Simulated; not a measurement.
# Ga2O3: single-point calculation

The run: single-point calculation of Ga2O3 (10 atoms in the cell). Method and program: DFT PBE, scalar-relativistic, plane waves, PAW, no spin polarisation.

The structure derives from an entry of the Crystallography Open Database. It belongs to a series of runs on one base structure; here: mode 4 (142.6 1/cm) frozen in, largest displacement -0.200 A. Figures and captions count atoms from 1; the log counts them from 0 in places.

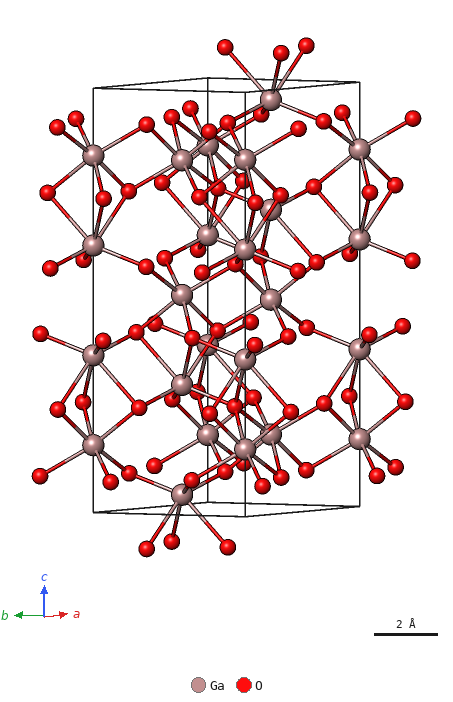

Figure 1. The structure (ball-and-stick view of the cell 3 times as large as that of the calculation, set on its symmetry axes, seen at an oblique angle; bonded neighbours outside the cell are drawn too). An atom can appear more than once, as a periodic image.

## Input file
```yaml
crystal:
  lattice:
    - [2.528724556, 1.4599598031, 4.5410352138]
    - [-2.528724556, 1.4599598031, 4.5410352138]
    - [0.0, -2.9199196063, 4.5410352138]
  atoms:
    - { symbol: Ga, position: [0.3705496942, 0.3705496942, 0.3705496942] }
    - { symbol: Ga, position: [0.1588121864, 0.1588121864, 0.1588121864] }
    - { symbol: Ga, position: [0.6294503058, 0.6294503058, 0.6294503058] }
    - { symbol: Ga, position: [0.8411878136, 0.8411878136, 0.8411878136] }
    - { symbol: O, position: [0.5570080697, 0.9506614033, 0.2420874645] }
    - { symbol: O, position: [0.2420874645, 0.5570080697, 0.9506614033] }
    - { symbol: O, position: [0.9506614033, 0.2420874645, 0.5570080697] }
    - { symbol: O, position: [0.4429919303, 0.0493385967, 0.7579125355] }
    - { symbol: O, position: [0.7579125355, 0.4429919303, 0.0493385967] }
    - { symbol: O, position: [0.0493385967, 0.7579125355, 0.4429919303] }
basis:
  ecutwfc: 420
kpoints:
  mp_grid: { grid: [6, 6, 6] }
hamiltonian:
  xc: pbe
scf:
  occupations: { method: gaussian, width: 0.05 }
output:
  forces: true
  stress: true
  eigenvalues: true
  write_density: true
  write_potential: true
  elf: true
  volumetric_format: npy
```

Machine: 2 threads of Arm Neoverse V1, 24 GiB of memory available, shared host.

Run as:
```bash
dft run input.yaml --threads 2 --pin off --max-ram 5120MiB --backend cpu --events-out ev --progress --plain --runs-dir out
```

## Log
```
Engine: dft, aarch64-unknown-linux-gnu
Pseudopotentials: kind: paw
Pseudopotential: Ga, paw, valence charge 13, recommended cutoff 420 eV (normal), Ga.paw
Pseudopotential: O, paw, valence charge 6, recommended cutoff 420 eV (normal), O.paw
Functional definition: PBE
  parameter kappa = 0.804
  parameter beta = 0.06672455060314922
  exchange = pbe_x(kappa = kappa, mu = beta*pi^2/3)
  correlation = pbe_c(beta = beta)
Crystal: 10 atoms, lattice volume = 100.589 Å³
Basis set: ecut = 420 eV, 1929 PW (Γ), exchange–correlation on 80×80×80 points (8 copies of the dense FFT grid, shifted against one another)
Bands: 54, of which v1, the nominal top of the filled ones, is band 44 counted from 1 (43 counted from 0)
Symmetry: 6 space group operations
Space group: R-3 (ITA 148), of the structure as read, at distance tolerance 4.7e-5 Å
k-points: 40 of 216
Non-local potential: Ga, projectors of the file, l = 0: 2, l = 1: 2, l = 2: 3, l = 3: 1
Non-local potential: O, projectors of the file, l = 0: 2, l = 1: 2, l = 2: 1
PAW form: soft (Blöchl's): semilocal exchange-correlation on the pseudo side does not see the compensation charge
PAW one-centre angular grid: Ga, 590 points (default); XC on 64 Gauss nodes
PAW one-centre angular grid: O, 110 points (default); XC on 64 Gauss nodes
Initial density: superposition of atomic densities (neutral atoms: chi_scale 0, normalization atom), corrected by the library's trained network
Initial wavefunctions: pseudopotential atomic-orbital guess
Functional: x = pbe(κ = 0.804, μ = 0.2195149727645171), c = pbe(β = 0.06672455060314922)
SCF iter   1: F=—  HF=-18539.385107 eV  |F-HF|=—  |Δ(HF+E_count)|=         —  Δρ=1.47e-3  dr2=9.19e-4  ethr=1.77e-3  ⟨swp⟩=6.0  Hψ=7899  notcnv=0  defer=6
preconditioner: auto → Resta (q_TF=auto, 2.668 Å⁻¹)  ε∞=4.8  [insulator: Δε(μ)=2.358 eV  Ē_g=17.758 eV  σ=0.050 eV  W_gap=1.00  n_scr=26 (ndim 8)  ℏωp=34.7 eV  f_vac=0.015  D(μ)=0.00/eV (n_scr^D=0)  ε∞_Penn≈4.8]
SCF iter   2: F=—  HF=-18539.385289 eV  |F-HF|=—  |Δ(HF+E_count)|=   1.83e-4  Δρ=7.74e-4  dr2=2.30e-4  ethr=1.04e-6  ⟨swp⟩=2.2  Hψ=4322  notcnv=0  defer=75
SCF iter   3: F=—  HF=-18539.385672 eV  |F-HF|=—  |Δ(HF+E_count)|=   3.82e-4  Δρ=2.58e-4  dr2=4.19e-5  ethr=2.61e-7  ⟨swp⟩=2.0  Hψ=3500  notcnv=0  defer=75
SCF iter   4: F=—  HF=-18539.385675 eV  |F-HF|=—  |Δ(HF+E_count)|=   3.54e-6  Δρ=5.70e-5  dr2=2.34e-6  ethr=4.77e-8  ⟨swp⟩=2.0  Hψ=3494  notcnv=0  defer=75
SCF iter   5: F=—  HF=-18539.385677 eV  |F-HF|=—  |Δ(HF+E_count)|=   2.02e-6  Δρ=2.09e-5  dr2=3.47e-7  ethr=2.66e-9  ⟨swp⟩=2.0  Hψ=3312  notcnv=0  defer=75
SCF iter   6: F=-18539.385678 eV  HF=-18539.385678 eV  |F-HF|=1.32e-8  |Δ(HF+E_count)|=   3.44e-7  Δρ=3.77e-6  dr2=1.57e-8  ethr=1.14e-10  ⟨swp⟩=13.9  Hψ=15990  notcnv=0
SCF 1 converged in 6 iterations: F = -18539.385678 eV  dr2 = 1.57e-8
  greatest PAW one-centre occupation: 0.998 electrons in one spin orbital (limit 2), on the Ga atom at site 3 (counted from 0), in its partial waves of l = 2
SCF converged after 6 iterations
Free energy (F): -18539.385678 eV
Harris-Foulkes:  -18539.385678 eV  (|F-HF|=1.32e-8)
Internal energy: -18539.385678 eV  (E = F + TS)
E sigma→0 (E₀):  -18539.385678 eV
Fermi energy:    9.760834 eV
--- Per-component energies (eV) ---
  E_band       = -40.379762
  E_kinetic    = 1518.381815
  E_local      = -8698.750698  (includes V_loc(G=0)·N_el)
  E_nonlocal   = 2022.241548
  E_hartree    = 3917.934541
  E_xc         = -711.878174
  E_vxc        = -789.684834  (∫ρ·V_xc dr)
  E_paw        = -8944.820717  (= ΣΔE_a)
  E_vpaw       = -1928.449671  (= ΣTr[D̂ρ^β])
  E_aug_tail   = 0.014515  (compensation charges beyond the density's cutoff)
  E_ewald      = -7642.508507
  E_smearing   = -0.000000  (= −TS)
  E_closure    = -0.000000  (closes the sum)
  Σ components = -18539.385678   (vs F -18539.385678, Δ=0.00e0)
--- Forces (eV/Å), atoms counted from 1 ---
  atom   1  Ga     0.00000000     0.00000000    -0.81552292
  atom   2  Ga     0.00000000     0.00000000    -1.32819553
  atom   3  Ga    -0.00000000    -0.00000000     0.81552292
  atom   4  Ga    -0.00000000    -0.00000000     1.32819553
  atom   5  O      0.31299129    -0.06826313     0.05165789
  atom   6  O     -0.09737804     0.30518998     0.05165789
  atom   7  O     -0.21561326    -0.23692684     0.05165789
  atom   8  O     -0.31299129     0.06826313    -0.05165789
  atom   9  O      0.09737804    -0.30518998    -0.05165789
  atom  10  O      0.21561326     0.23692684    -0.05165789
  max |Σ_I F_I| component: 8.33e-17 eV/Å
--- Stress (GPa, compression-positive) ---
        2.464066      -0.000000      -0.000000
        0.000000       2.464066      -0.000000
       -0.000000      -0.000000       3.163768
  P = ⅓ Tr σ = 2.6973 GPa (26.973 kbar)
--- Band table (eV; the first three rows and the last of 40) ---
  k-point 0: bands = ["-10.1225", "-8.2944", "-8.2944", "-8.2733", "-8.2564", "-8.2564", "-4.2013", "-4.1900", "-4.1900", "-4.1269", "-4.1269", "-4.0777", "-4.0777", "-4.0392", "-4.0392", "-3.9740", "-3.8334", "-3.7314", "-3.7314", "-3.7027", "-3.7027", "-3.6406", "-3.4932", "-3.4932", "-2.9775", "-2.9775", "1.6583", "2.2307", "3.5819", "3.5819", "4.4502", "4.7891", "5.1065", "5.1065", "5.4359", "7.6183", "7.6183", "8.0386", "8.0386", "8.2793", "8.2793", "8.3418", "8.3643", "8.3643", "10.9428", "14.6468", "15.3201", "16.9116", "18.4175", "18.4547", "18.6420", "18.6420", "19.5294", "19.5294"]
  k-point 1: bands = ["-10.0059", "-8.4145", "-8.3197", "-8.2927", "-8.2683", "-8.2363", "-4.2093", "-4.2015", "-4.1898", "-4.1112", "-4.1077", "-4.0870", "-4.0808", "-4.0391", "-4.0232", "-3.9463", "-3.8171", "-3.7597", "-3.7520", "-3.6922", "-3.6789", "-3.6361", "-3.5334", "-3.5149", "-3.0512", "-3.0036", "1.8112", "2.2099", "3.1909", "4.0368", "4.1646", "4.9061", "5.3886", "5.6910", "6.0197", "6.8757", "7.4785", "7.6315", "7.8311", "8.0191", "8.1103", "8.1922", "8.4125", "8.5205", "11.7990", "14.6244", "15.5670", "16.6059", "17.5652", "17.9639", "19.0076", "19.1701", "19.8373", "20.0329"]
  k-point 2: bands = ["-9.6807", "-8.7527", "-8.3649", "-8.3022", "-8.2888", "-8.2317", "-4.2136", "-4.2010", "-4.1755", "-4.1301", "-4.1105", "-4.0992", "-4.0512", "-4.0257", "-4.0002", "-3.8980", "-3.8232", "-3.8015", "-3.7650", "-3.6961", "-3.6546", "-3.5984", "-3.5961", "-3.5295", "-3.1732", "-3.0990", "2.0877", "2.5138", "2.7024", "4.0835", "4.6889", "5.3004", "5.5406", "6.1816", "6.4869", "6.6440", "6.9285", "7.0600", "7.5460", "7.7423", "7.8926", "8.0276", "8.4011", "8.5230", "13.2222", "14.5007", "15.4967", "15.9700", "17.1358", "17.7974", "18.9782", "19.4987", "19.9781", "20.5181"]
  k-point 39: bands = ["-9.4250", "-9.1776", "-8.2911", "-8.2911", "-8.2639", "-8.2639", "-4.1726", "-4.1667", "-4.1598", "-4.1598", "-4.1028", "-4.1028", "-4.0843", "-4.0843", "-4.0447", "-4.0447", "-3.7343", "-3.7114", "-3.7114", "-3.7094", "-3.7094", "-3.6159", "-3.4038", "-3.4038", "-3.2135", "-3.2135", "2.3180", "2.7905", "4.0838", "4.5700", "4.5877", "4.5877", "5.0480", "5.0480", "6.1799", "6.2354", "7.0528", "7.0528", "7.2983", "7.2983", "8.2930", "8.2930", "8.3140", "8.3140", "13.8426", "14.0920", "15.4000", "16.5357", "16.9371", "18.6703", "19.8190", "19.8190", "19.8989", "19.8989"]
```

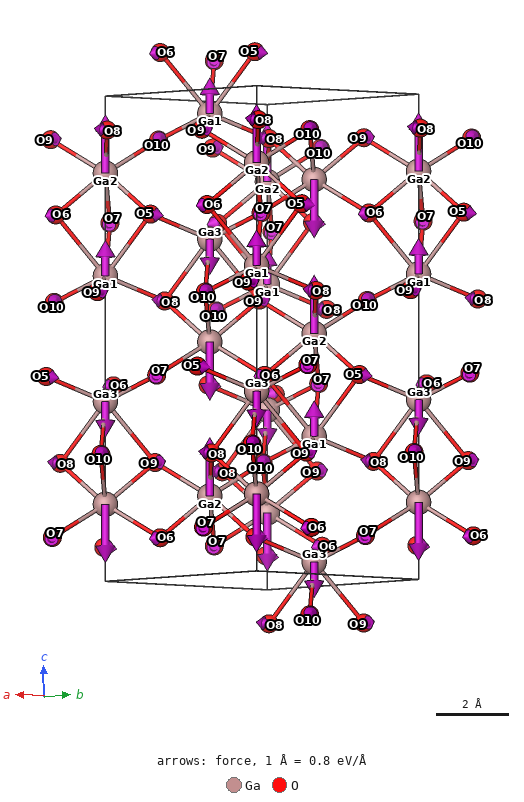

Figure 2. Forces on the atoms as pink arrows (ball-and-stick view of the cell 3 times as large as that of the calculation, set on its symmetry axes, seen at an oblique angle; bonded neighbours outside the cell are drawn too; atoms are numbered from 1 in the order of the input). The largest act on Ga2, Ga4 (1.33 eV/Å); Ga1, Ga3 (0.82 eV/Å). The geometry is not a stationary point of this energy.

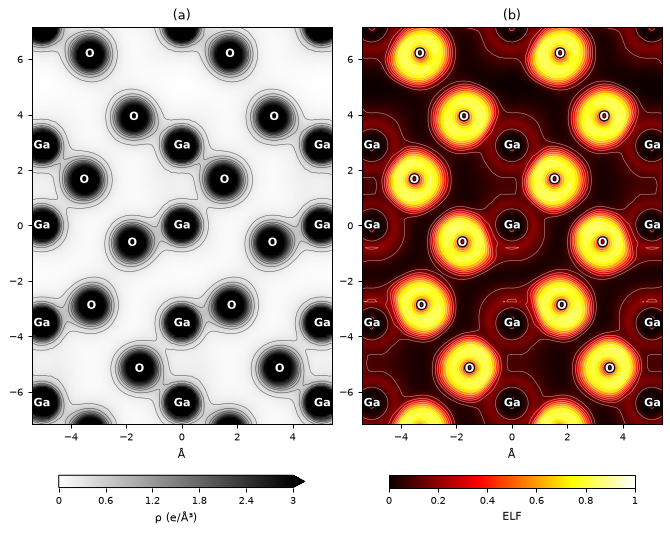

Figure 3. (a) valence electron density; (b) ELF on the (100) plane of the conventional cell. Atoms in the plane: Ga and O. Ga–O (1.90 Å): the density is about 0.74 e/Å³ at the midpoint; the ELF is about 0.35 at the midpoint. Ga–O (1.97 Å): the density is about 0.63 e/Å³ at the midpoint; the ELF is about 0.30 at the midpoint. Ga–O (2.02 Å): the density is about 0.56 e/Å³ at the midpoint; the ELF is about 0.30 at the midpoint. Away from the nuclei the density in this plane falls to 0.02 e/Å³ at its lowest. Core electrons are frozen (PAW), so the fields are smoothed inside the atomic spheres.

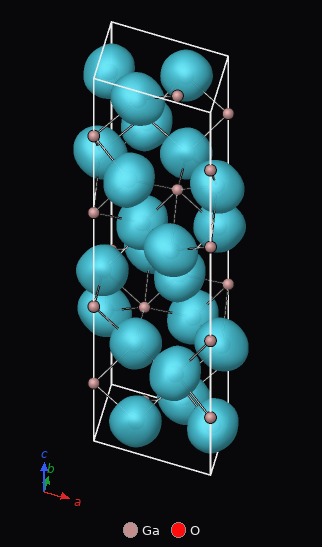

Figure 4. Isosurface of the ELF at 0.6 (cyan), seen at an oblique angle. Core shells and regions of very low density are left out. Sticks mark near contacts. The outline is the cell set on symmetry axes. Values along the shortest contacts: Ga–O (1.90 Å): the ELF is about 0.35 at the midpoint. Ga–O (1.97 Å): the ELF is about 0.30 at the midpoint.

## Key numbers

| quantity | value |
| --- | --- |
| outcome | converged |
| space group (tolerance 0.01 Å) | R-3 (148) |
| electrons treated | 88 |
| free energy | −18539.3857 eV |
| Fermi energy | 9.761 eV |
| gap on the k-point mesh | 2.37 eV |
| pressure | 2.70 GPa |
| largest force (length of the vector) | 1.328 eV/Å |
| wall time | 9.3 s (CPU time 18 s) |
| peak memory | 0.49 GiB |
